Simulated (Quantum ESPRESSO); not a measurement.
# Infrared and Raman spectrum of Rb₂Te from first principles

Rb₂Te in the cubic space group Fm3̄m, a = 8.262 Å. Zone-centre modes computed with LDA in Quantum ESPRESSO (a plane-wave cutoff of 925 eV and 6 × 6 × 6 k-points), at the computed lattice constants. Each line is drawn with a width of 4 cm⁻¹, chosen for the plot; the lines are those of transverse modes, and the longitudinal ones of polar modes lie higher.

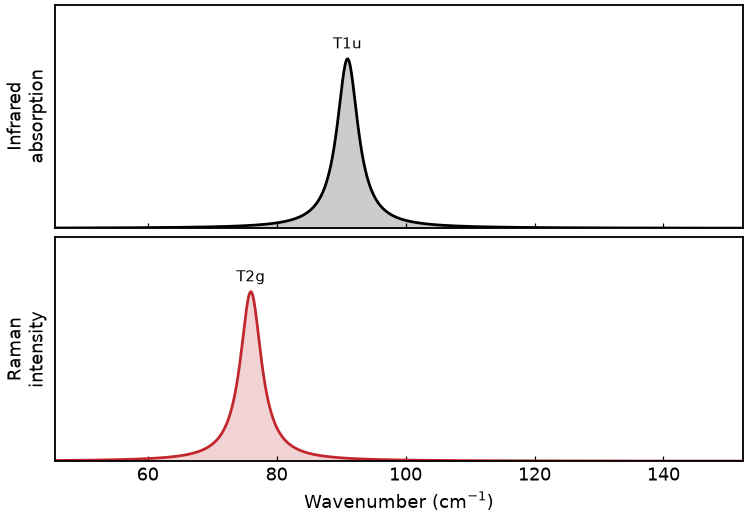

Of the 9 modes at the zone centre three are acoustic. The other 6 lie at two frequencies. Only the T1u mode at 91.0 cm⁻¹ shows in the infrared spectrum. Only the T2g mode at 76.0 cm⁻¹ shows in the Raman spectrum. No mode appears in both spectra, as must be in a crystal with inversion symmetry.

| frequency (cm⁻¹) | modes | symmetry | infrared (strongest = 100) | Raman (strongest = 100) |
| --- | --- | --- | --- | --- |
| 76.0 | 3 | T2g | 0 | 100 |
| 91.0 | 3 | T1u | 100 | 0 |

The run says nothing on whether this crystal structure is the stable one.

Measured cost of this study's runs, whether or not they are used above (LDA, Rb2Te, 3 atoms, k-mesh 6×6×6, cutoff 68 Ry), on shared hosts:

| program | run | hardware | wall time |
| --- | --- | --- | --- |
| Quantum ESPRESSO's pw.x | SCF | 8 MPI ranks of Arm Neoverse V1 | 12 s |
| Quantum ESPRESSO's ph.x | phonons by linear response | 8 MPI ranks of Arm Neoverse V1 | 15 min |
| Quantum ESPRESSO's dynmat.x | zone-centre modes, IR and Raman | 1 thread of Arm Neoverse V1 | 0.46 s |

Each time is that of one step. Some steps read the files of earlier runs, which need not all be listed here.

[This study's Quantum ESPRESSO runs used a patched development version (8.0dev).]
